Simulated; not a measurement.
# H_S in MgSc2S4 (Fd-3m), charge −1, part 2 of 2

Aim: the structure, spin and electronic states of H_S in MgSc2S4 (Fd-3m) with charge −1. The model is a cell of 56 host atoms with 1 S taken out and 1 H put in.

Plane-wave PAW DFT, PBEsol; relaxation and single points of a defect supercell at fixed charge in a uniform background.

So far: Set-up; Relaxing the atoms, PBEsol.

## Step 2: Relaxing the atoms, PBEsol (continued)

Level of this step: plane-wave PAW DFT, PBEsol; relaxation of all atoms of a defect supercell at fixed charge in a uniform background.

The steps of the relaxation:

```
step  energy less that of the first step (eV)  largest force component (eV/Å)
   1                                   0.0000                          0.6186
   2                                  -0.5322                          0.2540
   3                                  -0.5889                          0.1568
   4                                  -0.6079                          0.0819
   5                                  -0.6208                          0.0867
   6                                  -0.5994                          0.2987
   7                                  -0.6355                          0.0544
   8                                  -0.6419                          0.0378
   9                                  -0.6429                          0.0190
  10                                  -0.6429                          0.0190
```

Relaxation step 6 was tried and not accepted.

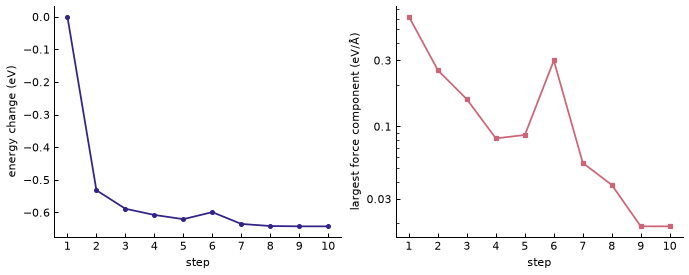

Energy and largest force along the relaxation.

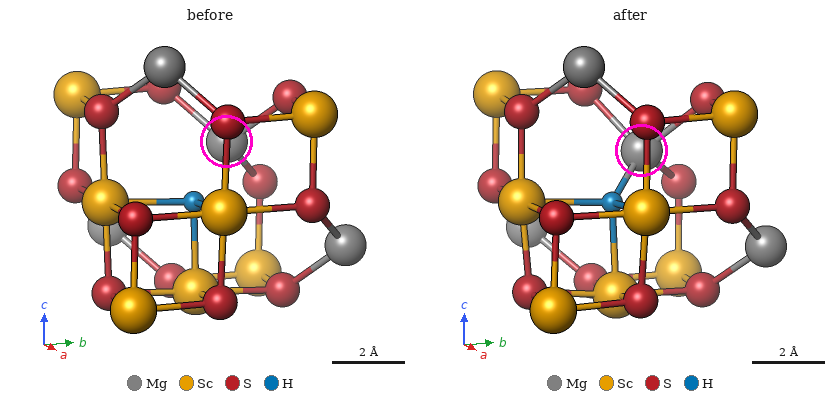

Before and after: the atoms that start within 5 Å of the centre. Mg6, which moves most, is ringed if it is among them.

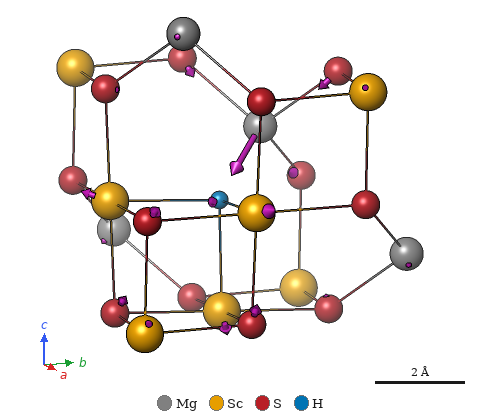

Displacements in the relaxation from the typed sites near the centre, exaggerated, the mean shift taken out; the longest in the cell stands for 0.34 Å.

The atoms that moved most (Å, from the sites as typed, ahead of the random displacement, the mean shift of all atoms taken out):

```
atom      dx      dy      dz  length
 Mg6   0.187  -0.204  -0.206   0.345
Sc12   0.129   0.031   0.029   0.136
Sc13  -0.038  -0.082   0.029   0.095
 S42  -0.022  -0.065  -0.065   0.094
Sc18  -0.037   0.029  -0.081   0.094
 S55  -0.059   0.060   0.038   0.092
 S40  -0.058   0.037   0.059   0.091
 S38   0.054   0.022  -0.055   0.080
```

The largest force component ends at 0.0190 eV/Å, within the tolerance of 0.02 eV/Å. The energy fell by 0.64 eV, counted from the randomly displaced start.

Neighbours of H26 at the end:

```
atom  distance (Å)
 Mg6         2.084
Sc13         2.624
Sc18         2.625
Sc12         2.757
 S41         3.404
 S55         3.443
 S40         3.446
 S45         3.674
 S50         3.675
 S29         3.724
 S30         3.727
```

## Step 3: Single point

The relaxed structure is kept and the sampling changed to a 2×2×2 shifted mesh. This run also reports how far each state near the gap is spread, and the spin density at the nuclei.

The sampling is now a 2×2×2 shifted mesh.

qm1_M2.point/input.yaml

```yaml
crystal:
  checkpoint: "../qm1_M2.relax.run"
  host: checkpoint
total_charge: -1
basis:
  ecutwfc: 420
  xc_grid: 2
hamiltonian:
  xc: pbesol
kpoints:
  mp_grid: { grid: [2, 2, 2], shift: [0.5, 0.5, 0.5] }
magnetization:
  spin_polarized: true
  initial_magnetization: 2
  spin_locking: { lock_magnetization: hard }
scf:
  occupations: { method: fermi_dirac, width: 0.01 }
  max_iter: 60
output:
  forces: true
  eigenvalues: true
  charged_corrections:
    epsilon: 6.61
    static_epsilon: 15.67
    defect_position: [0.383083, 0.616917, 0.616917]
  eigenstates: { localisation: true }
  populations: true
  efg: {}
checkpoint:
  read: "../qm1_M2.relax.run"
  write: "../qm1_M2.point.run"
  compress: false
  write_wavefunctions: false
  write_every: 100000
```

Launch:

```bash
$ dft run input.yaml --threads 4 --pin off --max-ram 7536MiB --backend cpu --events-out ev --progress --plain --runs-dir out
```

Numbers of over 12 decimals in the logs are rounded to 6 here.

The program printed:

```text
[...]
crystal.checkpoint: the structure is that of <dir>, a `relax` run, at its step 10: its result, under pbesol at a charge of -1 e; 56 atoms read, 0 with a starting moment; crystal.structure_sha256 for this input is
[...]
Crystal: 56 atoms, lattice volume = 1184.527 Å³
Basis set: ecut = 420 eV, 23031 PW (Γ), exchange–correlation on 144×144×144 points (8 copies of the dense FFT grid, shifted against one another)
Bands: 279, of which v1, the nominal top of the filled ones, is band 222 counted from 1 (221 counted from 0)
Symmetry: 1 space group operations
[...]
k-points: 4 of 8 (time reversal used)
[...]
Starting moments: Σ|m| = 2 μB on 56 of 56 sites; this step starts from the density that it was given
[...]
SCF iter   1: F=—  HF=-76616.752604 eV  |F-HF|=—  |Δ(HF+E_count)|=         —  Δρ=8.18e-4 (↑8.18e-4 ↓2.93e-4)  dr2=1.12e-2  dr2_m=1.99e-3  M=2.000 μB ∫|m|=2.131 μB  β_m=0.30  ethr=2.63e-6  ⟨swp⟩=5.0  Hψ=13718  notcnv=0
[...]
spin=Collinear: Kerker preconditioning applied to the charge; magnetization (m = ρ↑ − ρ↓) channel mixes plain (no charge-response kernel on spin).
SCF iter   2: F=—  HF=-76616.753782 eV  |F-HF|=—  |Δ(HF+E_count)|=   1.18e-3  Δρ=6.11e-4 (↑6.11e-4 ↓2.20e-4)  dr2=6.06e-3  dr2_m=1.13e-3  M=2.000 μB ∫|m|=2.131 μB  β_m=0.65  ethr=2.53e-6  ⟨swp⟩=2.0  Hψ=2614  notcnv=0
[...]
SCF iter  10: F=-76616.756812 eV  HF=-76616.756812 eV  |F-HF|=1.52e-8  |Δ(HF+E_count)|=   6.81e-9  Δρ=5.39e-7 (↑5.39e-7 ↓4.06e-7)  dr2=2.98e-8  dr2_m=3.26e-10  M=2.000 μB ∫|m|=2.129 μB  ethr=2.25e-11  ⟨swp⟩=8.0  Hψ=6832  notcnv=0
SCF 1 converged in 10 iterations: F = -76616.756812 eV  dr2 = 2.98e-8
[...]
SCF converged after 10 iterations
Stability checked in part: among states of this total moment the steps that led to this state did not find it unstable. No probe was made; neither looks for a lower state of another moment (fixed_total_moment; see scf.lower_state_search)
Magnetization: 2.0000 μB (223.0000 up, 221.0000 down)
Absolute magnetization: 2.1306 μB (∫|ρ↑−ρ↓|, with the PAW one-centre terms)
[...]
Per-site moments (μB) at R_I (Å): [(0.00700673, 1.003930), (0.0076827, 0.997398), (0.00773365, 0.998422), [... 53 left out ...]
Free energy (F): -76616.756812 eV
[...]
Internal energy: -76616.748756 eV  (E = F + TS)
E sigma→0 (E₀):  -76616.752784 eV
Entropy (-TS):   -0.008056 eV (-0.144 meV/atom)
Fermi energy:    7.698486 (↑ 7.745530, ↓ 6.635943) eV
[...]
--- Forces (eV/Å), atoms counted from 1 ---
  atom   1  Mg    -0.00210019    -0.00500768    -0.00214294
  atom   2  Mg     0.00010687     0.00115249     0.00506150
  [... 3 atoms left out ...]
  atom   6  Mg    -0.01252628    -0.00138809    -0.00422050
  [... 5 atoms left out ...]
  atom  12  Sc    -0.04624872    -0.01519488    -0.00001334
  atom  13  Sc     0.03089442    -0.02582228     0.00255252
  [... 4 atoms left out ...]
  atom  18  Sc     0.03045827    -0.00399954    -0.03309806
  [... 7 atoms left out ...]
  atom  26  H      0.01183087     0.00784977     0.00330575
  [... 2 atoms left out ...]
  atom  29  S      0.01714796    -0.02955454    -0.02138869
  atom  30  S      0.02428677    -0.01656730    -0.02726506
  [... 9 atoms left out ...]
  atom  40  S      0.00488595     0.00228021    -0.02919771
  atom  41  S     -0.05764166     0.02796959     0.02075428
  [... 13 atoms left out ...]
  atom  55  S      0.00812187    -0.02834909    -0.00213072
  [... 1 atom left out ...]
  max |Σ_I F_I| component: 2.11e-5 eV/Å
--- PAW observables at the nuclei: V_zz in 10²¹ V/m², potentials from the cell's mean, atoms counted from 1 ---
  [... 10 lines on atoms farther from the defect left out ...]
  atom   6  Mg V_zz =    -0.201719   η = 0.3624   by run symmetry: allowed
            electrostatic potential = -1099.880356 V   contact ρ = 7763.349984 e/Å³   contact ρ_s (e/Å³): all electrons +0.306972, valence +0.304230
  [... 10 lines on atoms farther from the defect left out ...]
  atom  12  Sc V_zz =    +4.276133   η = 0.0696   by run symmetry: allowed
[...]
atom  13  Sc V_zz =    +4.136356   η = 0.0815   by run symmetry: allowed
[...]
atom  18  Sc V_zz =    +4.144891   η = 0.0833   by run symmetry: allowed
[...]
atom  26  H  V_zz =    +0.229123   η = 0.1613   by run symmetry: allowed
[...]
atom  29  S  V_zz =    +1.739749   η = 0.8105   by run symmetry: allowed
[...]
atom  30  S  V_zz =    +1.744984   η = 0.8233   by run symmetry: allowed
[...]
atom  40  S  V_zz =    +2.305592   η = 0.1752   by run symmetry: allowed
[...]
atom  41  S  V_zz =    +2.303738   η = 0.0993   by run symmetry: allowed
[...]
atom  55  S  V_zz =    +2.304457   η = 0.1792   by run symmetry: allowed
[...]
--- Charged-cell corrections in eV (Makov–Payne, q = -1.000 e, ε = 6.610 of the electrons, 15.670 with the ions) ---
[...]
E_corr1          = +0.292086  (monopole, q²α_M/2εL)
  F Makov-Payne    = n/a  (the rows are of the electrons' constant alone; dft place-levels tells what screens the charge)
[...]
--- Band table (eV; the first three rows and the last of 8) ---
[...]
[... further k-points left out ...]
--- Löwdin populations: 56 sites ---
  site symbol       q [e]    m [muB]
     0     Mg      8.5721     0.0154
     1     Mg      8.5762     0.0172
  [... 3 atoms left out ...]
     5     Mg      8.5980     0.0165
  [... 5 atoms left out ...]
    11     Sc     10.2271     0.1339
    12     Sc     10.2251     0.1443
  [... 4 atoms left out ...]
    17     Sc     10.2249     0.1443
  [... 7 atoms left out ...]
    25      H      1.4842    -0.0018
  [... 2 atoms left out ...]
    28      S      6.7218    -0.0026
    29      S      6.7216    -0.0026
  [... 9 atoms left out ...]
    39      S      6.7185    -0.0019
    40      S      6.7171    -0.0019
  [... 13 atoms left out ...]
    54      S      6.7188    -0.0019
  [... 1 atom left out ...]
  spilling = 0.005203 (of n_electrons = 444.000000)
```

Run time: 3.5 min. Hardware: 4 threads of Arm Neoverse V2, shared host; peak memory 6.1 GiB.

The column dr2 measures how far the density is from self-consistency, as an energy; F and HF (Harris–Foulkes) agree once it is small.

Under PBEsol at a 2×2×2 shifted mesh the largest force component on this structure is 0.06 eV/Å.

States next to the filling edge at the first k-point, on the run's own zero (eigenstates.tsv). The participation number counts the atoms that a state is spread over, of 56; bands count from 0.

```
spin  band  energy (eV)  occupation  participation  largest share on  share
down   215        5.097        1.00           30.1               S38   0.09
down   216        5.251        1.00           34.0               S35   0.05
down   217        5.309        1.00           26.2               S31   0.09
down   218        5.362        1.00           29.9               S29   0.07
down   219        5.599        1.00           32.2               S32   0.06
down   220        5.605        1.00           31.0               S32   0.06
down   221        7.708        0.00           37.9              Sc10   0.04
down   222        7.799        0.00           29.2              Sc13   0.06
down   223        7.828        0.00           29.5              Sc16   0.05
down   224        7.974        0.00           29.0              Sc20   0.07
down   225        8.013        0.00           31.6              Sc21   0.05
  up   217        5.299        1.00           26.2               S31   0.09
  up   218        5.352        1.00           29.9               S29   0.07
  up   219        5.591        1.00           32.2               S32   0.06
  up   220        5.597        1.00           30.9               S32   0.06
  up   221        7.616        1.00           37.1              Sc10   0.05
  up   222        7.708        0.98           27.1              Sc13   0.07
  up   223        7.759        0.20           29.1              Sc16   0.06
  up   224        7.892        0.00           27.8              Sc20   0.07
  up   225        7.932        0.00           31.5              Sc21   0.05
  up   226        7.940        0.00           30.6              Sc14   0.05
  up   227        8.166        0.00           20.3              Sc18   0.10
```

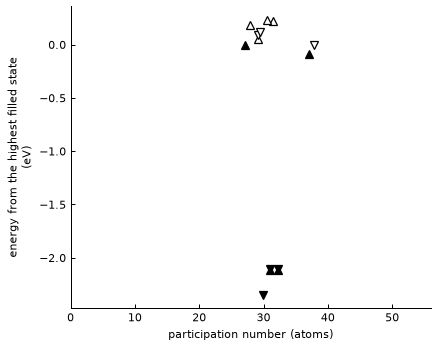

States next to the filling edge at the first k-point: energy against spread. Filled marks are occupied, open marks empty; triangles up and down are the spins.

Löwdin populations of the atoms near the centre, and their excess over far atoms of the same element, which can also hold differences between inequivalent host sites (the log counts sites from 0):

```
atom  distance from the centre (Å)  electrons  excess
 H26                          0.07      1.484       -
 Mg6                          2.09      8.598   0.023
Sc13                          2.65     10.225   0.011
Sc18                          2.65     10.225   0.010
Sc12                          2.70     10.227   0.013
 S55                          3.42      6.719   0.003
 S40                          3.42      6.718   0.002
 S41                          3.44      6.717   0.001
```

The largest moments in the atoms' spheres: Sc18 0.08, Sc13 0.08, Sc17 0.07, Sc12 0.07, Sc14 0.07, Sc10 0.07 μB.

Isotropic hyperfine couplings from the contact spin densities (Fermi contact term with core polarisation, no dipolar part), the largest:

```
atom  isotope  distance from the centre (Å)  contact spin density (e/Å³)  A (MHz)
 Mg5     25Mg                          5.65                        0.360     -7.3
 Mg8     25Mg                          5.64                        0.358     -7.3
 Mg7     25Mg                          5.64                        0.358     -7.3
 Mg2     25Mg                          4.42                        0.357     -7.2
 Mg4     25Mg                          4.42                        0.357     -7.2
 Mg3     25Mg                          4.42                        0.357     -7.2
 Mg1     25Mg                          7.02                        0.321     -6.5
 Mg6     25Mg                          2.09                        0.307     -6.2
 H26       1H                          0.07                     -0.00832     -2.8
Sc17     45Sc                          5.91                      -0.0174     -1.4
```

From the caveats of place-levels on the PBEsol run of this state at a 2×2×2 shifted mesh, each cut to its opening words:

- charge −1 (2 μB): it parts from the run at its places by a charge that spreads by about 4 Å along one vector (1.8 Å or more is wide), by its potential at epsilon 6.61, taken for [...]
- charge −1 (2 μB): its moments are held at its close (magnetization.spin_locking), by a field of 0.047 eV a Bohr magneton, and its energy and levels are of the state that this [...]

## Step 4: Summary of results

```
charge                                                                 : −1
total moment                                                           : 2.00 μB, locked in the input
energy over the lowest state of this charge, uncorrected               : 0.06 eV
energy gained in the first finished relaxation of this state as set up : 0.64 eV, from the randomly displaced start
largest displacement from the ideal sites                              : 0.34 Å
neighbours of H26                                                      : Mg 2.08, Sc 2.62, Sc 2.62, Sc 2.76, S 3.40, S 3.44, S 3.45 Å
move of H26 off its site                                               : 0.07 Å
states at the filling edge                                             : filled in part
```

**Reading.** At charge −1 the cell relaxes by 0.64 eV from its start (a figure that depends in part on that start) in its first finished relaxation; after the last one (PBEsol) atoms stand up to 0.34 Å from the ideal sites. place-levels (PBEsol) holds charge −1 at 0 μB (lowest) and 2 μB (0.06 eV over the lowest), and puts (0/−1) at 1.46 eV (with band filling) (no change of the lowest state) above the valence top, with a gap of 1.46 eV. Another run of this charge, with another spin or start, lies 0.06 eV lower under PBEsol at a 2×2×2 shifted mesh, a margin that sampling or further relaxation can turn. The energy fell by 0.643 eV from the randomly displaced start; against the sites as typed, Mg6 ends farthest off, by 0.34 Å, once the mean shift is taken out. Under PBEsol at a 2×2×2 shifted mesh, some levels at the filling edge are filled in part, under a smearing of 0.01 eV. Under PBEsol the spin or a carrier reads as spread out; as far as it is, those hyperfine couplings shrink as the cell grows and aren't those of a centre alone. What this leaves open: PBEsol makes the gap too small and tends to spread out bound carriers.

[Logs are printed without paths, hosts, clocks, repeated set-up lines and the standing remarks that a program may print on its own settings, such as how far it seeks lower states.]

[Hosts, paths, dates, database ids (printed as entryN), source tags and the programs' standing remarks are cut or masked in the printed files.]

[A defect's name tells the site on which it was built; relaxed atoms can leave that site.]

[For some hosts the program warned that the k-mesh of the response run may be too coarse for force constants and the static dielectric constant; such warnings are not shown here.]
